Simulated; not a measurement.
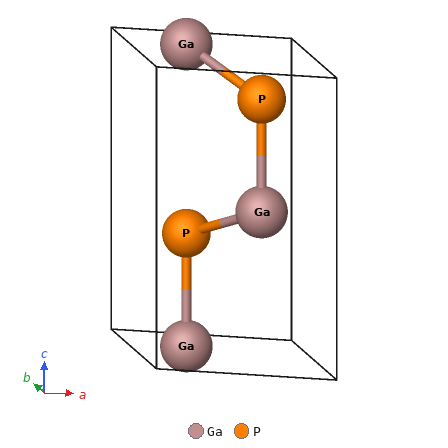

System: GaP, space group P6_3mc (No. 186). The picture shows the conventional cell.

Starting cell:
```xyz
4
Lattice="3.8417 0.0000 0.0000 -1.9209 3.3270 0.0000 0.0000 0.0000 6.3329" Properties=species:S:1:pos:R:3 pbc="T T T"
Ga    0.0000    2.2180    0.0003
Ga    1.9209    1.1090    3.1668
P     0.0000    2.2180    2.3682
P     1.9209    1.1090    5.5346
```

How it was computed, with an electronic-structure code: all-electron LAPW DFT, no spin polarisation; energies at scaled volumes of the given cell, shape and fractions fixed, counted from the fit's minimum, third-order Birch-Murnaghan fit. Level: r2SCAN.

```tsv
setting	value
k mesh	8×8×4
occupations	Fermi–Dirac
smearing width	0.05 eV
potentials	all electron LAPW, scalar relativistic
program settings	basis error eV/atom 0.002
```

What does the calculation give for the energy and pressure against volume? The volume takes the values 19.02, 19.43, 19.83, 20.24, 20.64, 21.05, 21.45 Å³/atom.

A third-order Birch–Murnaghan fit gives V0 = 20.26 Å³/atom, B0 = 87.3 GPa and B′ = 4.4. The energy is 23.02 meV/atom at volume 19.02 Å³/atom and 17.25 meV/atom at 21.45 Å³/atom; the lowest computed point is at volume 20.24 Å³/atom (0.00 meV/atom), in a single well. The pressure falls from 6.33 GPa at volume 19.02 Å³/atom to −4.40 GPa at 21.45 Å³/atom, and changes sign near 20.26 Å³/atom.

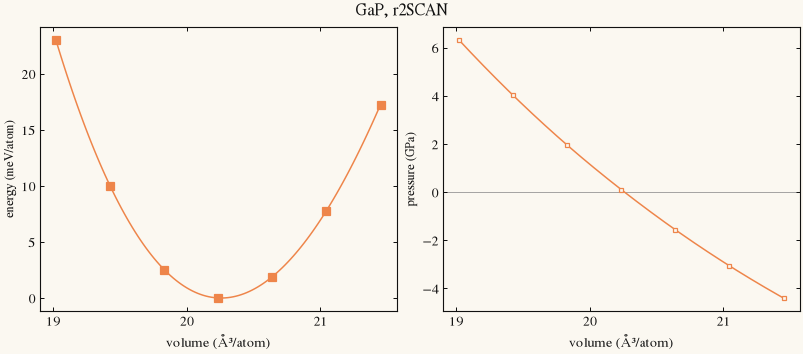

Note: shape and atomic fractions are frozen while scaling, which makes layered, chain and framework solids too stiff.

A run of the r2SCAN equation of state behind this (4 atoms in its input) took 2.8 min on 2 threads of Arm Neoverse V1. The host was shared with other jobs. The program was a development build.
